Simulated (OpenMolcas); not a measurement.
## Run report: Cr⁴⁺, multiconfigurational calculation

System: Cr⁴⁺, among 6 point charges of −2 e at 1.77 Å, octahedron (Oh), whose field is part of the energies.
Method: state-averaged CASSCF, active space 2 electrons in the shell 3d, basis ANO-RCC-VTZP, DKH2 scalar Hamiltonian, spin-orbit coupling by RASSI with atomic mean-field integrals (OpenMolcas).

### The input
```
&GATEWAY
Coord
1

Cr 0.0 0.0 0.0
Basis=ANO-RCC-VTZP
Group=XYZ
NoMove
AngMom=0.0 0.0 0.0
AMFI
XField
3 Angstrom 0
1.770000 0.000000 0.000000 -2.000000
0.000000 1.770000 0.000000 -2.000000
0.000000 0.000000 1.770000 -2.000000
&SEWARD
&RASSCF
FileOrb=start.orb
Symmetry=1
Spin=3
nActEl=2 0 0
Inactive=3 6
Ras2=5 0
CIRoot=10 10 1
SDav=10
CIMx=300
Iter=120 100
PrWF=0.3
OrbListing=Nothing
MaxOrb=0
>>> COPY $Project.JobIph JOB001
&RASSCF
FileOrb=start.orb
Symmetry=1
Spin=1
nActEl=2 0 0
Inactive=3 6
Ras2=5 0
CIRoot=15 15 1
SDav=15
CIMx=300
Iter=120 100
PrWF=0.3
OrbListing=Nothing
MaxOrb=0
>>> COPY $Project.JobIph JOB002
&RASSI
NrOfJobIphs=2 10 15
1 2 3 4 5 6 7 8 9 10
1 2 3 4 5 6 7 8 9 10 11 12 13 14 15
IphNames
JOB001
JOB002
EJob
SpinOrbit
DIPRint=1.0
SOCoupling=1000.0
Subsets=2
Property=9
'ANGMOM' 1 'ANGMOM' 2 'ANGMOM' 3 'MLTPL  1' 1 'MLTPL  1' 2 'MLTPL  1' 3
'AMFI' 1 'AMFI' 2 'AMFI' 3
SOProperty=3
'ANGMOM' 1 'ANGMOM' 2 'ANGMOM' 3
```

The file start.orb holds starting orbitals from an earlier step. A driver script formed the levels outside the program, from RASSI's spin-orbit matrix and the active-space energies, averaged over the components of each term or state.

Launched with:
```bash
OMP_NUM_THREADS=1 MOLCAS_MEM=1689 MOLCAS_PROJECT=a pymolcas a.inp > a.log  # once for each step of the input, in one work folder
```

### The program's output (extracts)
```
--- SEWARD ---
Basis set label: CR.ANO-RCC...6S5P3D2F1G.

      Electronic valence basis set:
      ------------------
      Associated Effective Charge  24.000000 au
      Associated Actual Charge     24.000000 au
      Nuclear Model: Point charge

      Shell  nPrim  nBasis  Cartesian Spherical Contaminant
         s      21       6        X
         p      15       5        X
         d      10       3                 X
         f       6       2                 X
         g       4       1                 X
                  Relativistic Douglas-Kroll-Hess integrals:
                    - DKH order of Hamiltonian: 2
                    - DKH order of Properties : 0
                  Atomic mean-field integrals
--- RASSCF ---
Wave function specifications:
      -----------------------------

      Number of closed shell electrons          18
      Number of electrons in active shells       2
      Max number of holes in RAS1 space          0
      Max nr of electrons in RAS3 space          0
      Number of inactive orbitals                9
      Number of active orbitals                  5
      Number of secondary orbitals              45
      Spin quantum number                      1.0
      State symmetry                             1
Orbital specifications:
      -----------------------

      Symmetry species                           1   2
                                                ag  au
      Frozen orbitals                            0   0
      Inactive orbitals                          3   6
      Active orbitals                            5   0
      RAS1 orbitals                              0   0
      RAS2 orbitals                              5   0
      RAS3 orbitals                              0   0
      Secondary orbitals                        22  23
      Deleted orbitals                           0   0
      Number of basis functions                 30  29
      Number of CSFs                            10
      Number of root(s) required                10
      Iter CI   SX   CI       RASSCF       Energy    max ROT     max BLB   max BLB  Level Ln srch  Step   QN
          iter iter root      energy       change     param      element    value   shift minimum  type update
 Nr of preliminary CI iterations:   1
      Total energies have been shifted. Add                -1000.00 au
        1   1   10    0   -59.89639616    0.00E+00  -3.06E-01*   4  10 2 -5.97E-01*  0.02   0.00    SX    NO
        2   1   10    0   -60.31654381   -4.20E-01* -2.47E-02    6  12 2  1.73E-01*  0.29   0.00    SX    NO
        3   1    9    0   -60.33264579   -1.61E-02* -1.20E-02    6  12 2 -2.86E-02*  0.22   0.00    SX    NO
        4   1    9    0   -60.33345849   -8.13E-04*  3.84E-03    5  11 2  1.00E-02*  0.24   0.00    SX    NO
        5   1    8    0   -60.33351879   -6.03E-05*  1.08E-03    5  11 2 -2.39E-03*  0.23   0.78    QN   YES
        6   1    6    0   -60.33352404   -5.26E-06*  3.93E-05    3  10 1  5.32E-05   0.23   1.00    QN   YES
        7   1    5    0   -60.33352405   -6.37E-09   8.38E-06    3  10 1  1.77E-05   0.23   1.01    QN   YES
      Convergence after  7 iterations
        8   1    5    0   -60.33352405   -2.13E-10   8.38E-06    3   9 1 -6.79E-07   0.23   1.01    QN   YES
      Natural orbitals and occupation numbers for root  1
      sym 1:   0.916254   0.083746  -0.000000   0.916254   0.083746
      Natural orbitals and occupation numbers for root  2
      sym 1:   0.914602   0.914602   0.085398   0.085398  -0.000000
      Natural orbitals and occupation numbers for root  3
      sym 1:   0.125374   0.874626  -0.000000   0.874626   0.125374
::    RASSCF root number  1 Total energy:  -1060.37544335
::    RASSCF root number  2 Total energy:  -1060.37544335
::    RASSCF root number  3 Total energy:  -1060.37544335
::    RASSCF root number  4 Total energy:  -1060.35438999
::    RASSCF root number  5 Total energy:  -1060.35438999
::    RASSCF root number  6 Total energy:  -1060.35438999
::    RASSCF root number  7 Total energy:  -1060.32902893
::    RASSCF root number  8 Total energy:  -1060.27223719
::    RASSCF root number  9 Total energy:  -1060.27223719
::    RASSCF root number 10 Total energy:  -1060.27223719
--- RASSCF ---
Wave function specifications:
      -----------------------------

      Number of closed shell electrons          18
      Number of electrons in active shells       2
      Max number of holes in RAS1 space          0
      Max nr of electrons in RAS3 space          0
      Number of inactive orbitals                9
      Number of active orbitals                  5
      Number of secondary orbitals              45
      Spin quantum number                      0.0
      State symmetry                             1
Orbital specifications:
      -----------------------

      Symmetry species                           1   2
                                                ag  au
      Frozen orbitals                            0   0
      Inactive orbitals                          3   6
      Active orbitals                            5   0
      RAS1 orbitals                              0   0
      RAS2 orbitals                              5   0
      RAS3 orbitals                              0   0
      Secondary orbitals                        22  23
      Deleted orbitals                           0   0
      Number of basis functions                 30  29
      Number of CSFs                            15
      Number of root(s) required                15
      Iter CI   SX   CI       RASSCF       Energy    max ROT     max BLB   max BLB  Level Ln srch  Step   QN
          iter iter root      energy       change     param      element    value   shift minimum  type update
 Nr of preliminary CI iterations:   1
      Total energies have been shifted. Add                -1000.00 au
        1   1    8    0   -60.24934424    0.00E+00   1.53E-02    7  15 1 -7.42E-03*  0.23   0.00    SX    NO
        2   1    9    0   -60.24988342   -5.39E-04* -2.15E-03    6  12 2 -7.07E-03*  0.22   0.00    SX    NO
        3   1    7    0   -60.24991069   -2.73E-05* -9.03E-04    6  12 2  9.04E-04*  0.22   0.00    SX    NO
        4   1    7    0   -60.24991253   -1.84E-06* -1.90E-04    6  12 2 -4.90E-04*  0.22   0.00    SX    NO
        5   1    6    0   -60.24991267   -1.40E-07*  5.07E-05    6  12 2  1.04E-04*  0.22   0.79    QN   YES
        6   1    5    0   -60.24991268   -1.24E-08*  2.51E-06    3  10 1 -6.09E-06   0.22   1.02    QN   YES
        7   1    3    0   -60.24991268   -5.43E-11  -2.16E-07    3  10 1 -1.22E-06   0.22   1.15    QN   YES
      Convergence after  7 iterations
        8   1    3    0   -60.24991268    2.27E-13  -2.16E-07    3  11 1 -4.91E-08   0.22   1.15    QN   YES
      Natural orbitals and occupation numbers for root  1
      sym 1:   0.778303   0.721391   0.000132   0.227929   0.272245
      Natural orbitals and occupation numbers for root  2
      sym 1:   0.671573   0.303810   0.148913   0.873168   0.002536
      Natural orbitals and occupation numbers for root  3
      sym 1:   0.224745   0.774863   0.222251   0.778140   0.000001
::    RASSCF root number  1 Total energy:  -1060.29729153
::    RASSCF root number  2 Total energy:  -1060.29729153
::    RASSCF root number  3 Total energy:  -1060.29729153
::    RASSCF root number  4 Total energy:  -1060.29325452
::    RASSCF root number  5 Total energy:  -1060.29325452
::    RASSCF root number  6 Total energy:  -1060.25287404
::    RASSCF root number  7 Total energy:  -1060.25287404
::    RASSCF root number  8 Total energy:  -1060.25287404
::    RASSCF root number  9 Total energy:  -1060.24256268
::    RASSCF root number 10 Total energy:  -1060.24256268
::    RASSCF root number 11 Total energy:  -1060.24256268
::    RASSCF root number 12 Total energy:  -1060.24202122
::    RASSCF root number 13 Total energy:  -1060.23143674
::    RASSCF root number 14 Total energy:  -1060.23143674
::    RASSCF root number 15 Total energy:  -1060.07910179
--- RASSI ---
SPIN-FREE ENERGIES:
  (Shifted by EMIN (a.u.) =      -1060.3754433471)

 SF State       Relative EMIN(au)   Rel lowest level(eV)    D:o, cm**(-1)      L_eff

     1             0.0000000000        0.0000000000              0.0000         3.0
     2             0.0000000000        0.0000000000              0.0000         3.0
     3             0.0000000000        0.0000000000              0.0000         3.0
     4             0.0210533571        0.5728910325           4620.6778         3.0
     5             0.0210533571        0.5728910325           4620.6778         3.0
     6             0.0210533571        0.5728910325           4620.6778         3.0
     7             0.0464144208        1.2630007311          10186.7879         3.0
    11             0.0781518187        2.1266193255          17152.3416         2.3
    12             0.0781518187        2.1266193255          17152.3416         2.3
    13             0.0781518187        2.1266193255          17152.3416         2.3
    14             0.0821888297        2.2364719896          18038.3631         2.6
    15             0.0821888297        2.2364719896          18038.3631         2.6
    10             0.1032061596        2.8083826732          22651.1338         1.0
     8             0.1032061596        2.8083826732          22651.1338         1.0
     9             0.1032061596        2.8083826732          22651.1338         1.0
    16             0.1225693107        3.3352808555          26900.8543         3.8
    17             0.1225693107        3.3352808555          26900.8543         3.8
    18             0.1225693107        3.3352808555          26900.8543         3.8
    19             0.1328806703        3.6158672439          29163.9361         4.0
    20             0.1328806703        3.6158672439          29163.9361         4.0
    21             0.1328806703        3.6158672439          29163.9361         4.0
    22             0.1334221306        3.6306011298          29282.7729         3.9
    23             0.1440066053        3.9186193582          31605.7966         3.6
    24             0.1440066053        3.9186193582          31605.7966         3.6
    25             0.2963415556        8.0638645307          65039.4537         0.4
     Dipole printing threshold changed to   1.00000000E+00
Eigenvalues of complex Hamiltonian:
   -----------------------------------
  (Shifted by EMIN (a.u.) =      -1060.3754433471)

 SO State       Relative EMIN(au)   Rel lowest level(eV)    D:o, cm**(-1)     J-value

     1            -0.0013944134        0.0000000000              0.0000         2.2
     2            -0.0013944134        0.0000000000              0.0000         1.9
     3            -0.0012052445        0.0051475464             41.5178         2.2
     4            -0.0012052445        0.0051475464             41.5178         2.2
     5            -0.0012052445        0.0051475464             41.5178         2.1
     6             0.0009752388        0.0644815197            520.0785         3.1
     7             0.0009752388        0.0644815197            520.0785         3.1
     8             0.0009752388        0.0644815197            520.0785         2.3
     9             0.0021499427        0.0964468417            777.8962         3.2
    10             0.0203250495        0.5910166919           4766.8711         2.4
    11             0.0205554801        0.5972870284           4817.4448         2.5
    12             0.0205554801        0.5972870284           4817.4448         2.4
    13             0.0205554801        0.5972870284           4817.4448         2.4
    14             0.0215084293        0.6232180980           5026.5930         2.5
    15             0.0215084293        0.6232180980           5026.5930         2.9
    16             0.0215084293        0.6232180980           5026.5930         2.9
    17             0.0216587021        0.6273072298           5059.5740         2.6
    18             0.0216587021        0.6273072298           5059.5740         3.1
    19             0.0465508066        1.3046558982          10522.7595         2.6
    20             0.0465508066        1.3046558982          10522.7595         2.8
    21             0.0465508066        1.3046558982          10522.7595         2.6
    22             0.0780998336        2.1631486584          17446.9705         1.5
    23             0.0780998336        2.1631486584          17446.9705         1.8
    24             0.0780998336        2.1631486584          17446.9705         1.9
    25             0.0820413535        2.2704028781          18312.0342         1.9
    26             0.0820413535        2.2704028781          18312.0342         2.2
    27             0.1016969625        2.8052592481          22625.9417         0.1
    28             0.1024865044        2.8267437765          22799.2261         1.0
    29             0.1024865044        2.8267437765          22799.2261         0.7
    30             0.1024865044        2.8267437765          22799.2261         0.7
    31             0.1040493433        2.8692707897          23142.2296         1.0
    32             0.1040493433        2.8692707897          23142.2296         1.8
    33             0.1040493433        2.8692707897          23142.2296         1.8
    34             0.1040926087        2.8704481019          23151.7253         1.4
    35             0.1040926087        2.8704481019          23151.7253         1.7
    36             0.1226165403        3.3745099588          27217.2583         3.3
    37             0.1226165403        3.3745099588          27217.2583         2.9
    38             0.1226165403        3.3745099588          27217.2583         2.9
    39             0.1328983222        3.6542914986          29473.8486         3.8
    40             0.1328983222        3.6542914986          29473.8486         3.8
    41             0.1328983222        3.6542914986          29473.8486         1.6
Weights of the five most important spin-orbit-free states for each spin-orbit state.

 SO State  Total energy (au)           Spin-free states, spin, and weights
 -------------------------------------------------------------------------------------------------------
    1        -0.001394       3 1.0  0.6559    1 1.0  0.1668    2 1.0  0.1650    5 1.0  0.0059    6 1.0  0.0058
    2        -0.001394       2 1.0  0.4935    1 1.0  0.4917    4 1.0  0.0077    3 1.0  0.0026    6 1.0  0.0020
    3        -0.001205       3 1.0  0.4961    1 1.0  0.4910    2 1.0  0.0081    4 1.0  0.0022    6 1.0  0.0022
    4        -0.001205       3 1.0  0.4968    2 1.0  0.4937    1 1.0  0.0048    4 1.0  0.0022    5 1.0  0.0022
    5        -0.001205       1 1.0  0.4994    2 1.0  0.4934    3 1.0  0.0024    5 1.0  0.0022    6 1.0  0.0022
    6         0.000975       3 1.0  0.4972    2 1.0  0.2918    1 1.0  0.2062    4 1.0  0.0024    5 1.0  0.0014
    7         0.000975       3 1.0  0.4973    1 1.0  0.2920    2 1.0  0.2058    4 1.0  0.0024    6 1.0  0.0014
    8         0.000975       2 1.0  0.4975    1 1.0  0.4969    5 1.0  0.0024    6 1.0  0.0023    3 1.0  0.0007
    9         0.002150       2 1.0  0.3333    1 1.0  0.3333    3 1.0  0.3333   22 0.0  0.0001   10 1.0  0.0000
   10         0.020325       4 1.0  0.3333    6 1.0  0.3333    5 1.0  0.3333    1 1.0  0.0000    2 1.0  0.0000
   11         0.020555       5 1.0  0.4939    6 1.0  0.4921    7 1.0  0.0066    2 1.0  0.0022    1 1.0  0.0022
   12         0.020555       4 1.0  0.4939    6 1.0  0.4902    7 1.0  0.0066    5 1.0  0.0038    3 1.0  0.0022
```

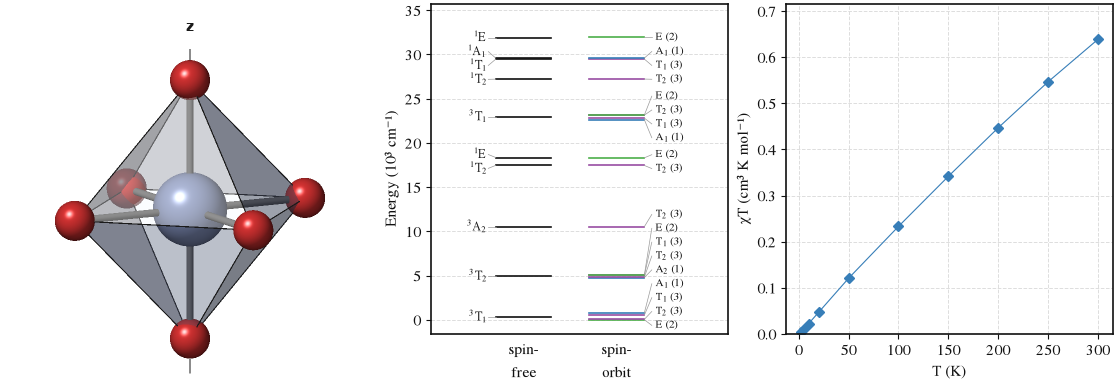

Fig. 1: Cr⁴⁺ (3d²) among 6 point charges of −2 e at 1.77 Å, arranged as: octahedron (Oh), with its levels and susceptibility. Labels give the representation in O, Td, D4 or D3 as the site allows (double group for half-integer spin) where it could be assigned and, in brackets, the degeneracy; spin-free states, where drawn, share the zero of the spin-orbit levels. Powder susceptibility by Van Vleck's formula. The ground level is E, doubly degenerate, 100 % from states of spin multiplicity 3. Its principal g values are all close to zero. The next level lies at 42 cm⁻¹ (T₂). The lowest spin-free state is ³T₁, from the free-ion F term; of the same spin there follow at 4,620 cm⁻¹ (³T₂), 10,200 cm⁻¹ (³A₂) and 22,700 cm⁻¹ (³T₁) above it. A ligand-field fit to the spin-free states gives |10Dq| = 5,640 cm⁻¹, B = 1,260 and C = 4,720 cm⁻¹ (rms misfit 80 cm⁻¹). χT is close to 0 cm³ K mol⁻¹ at 2 K and 0.639 at 300 K, an effective moment of 2.26 μB.

### Summary

```
                                 quantity                                                                 value
                                  outcome                                                             converged
      energy of the lowest spin-free term                                                   −1060.37544 hartree
    energy of the lowest spin-orbit level                                                   −1060.37684 hartree
largest spread among components of a term                                                              0.0 cm⁻¹
                                 hardware  1 thread of Arm Neoverse V1, 24 GiB of memory available, shared host
                                wall time                                                                 5.5 s
```

### Notes

Without dynamic correlation the splittings between terms come out too large, often by 20 to 50 %. Limits: point charges lack covalency, field too small at true ligand charges.
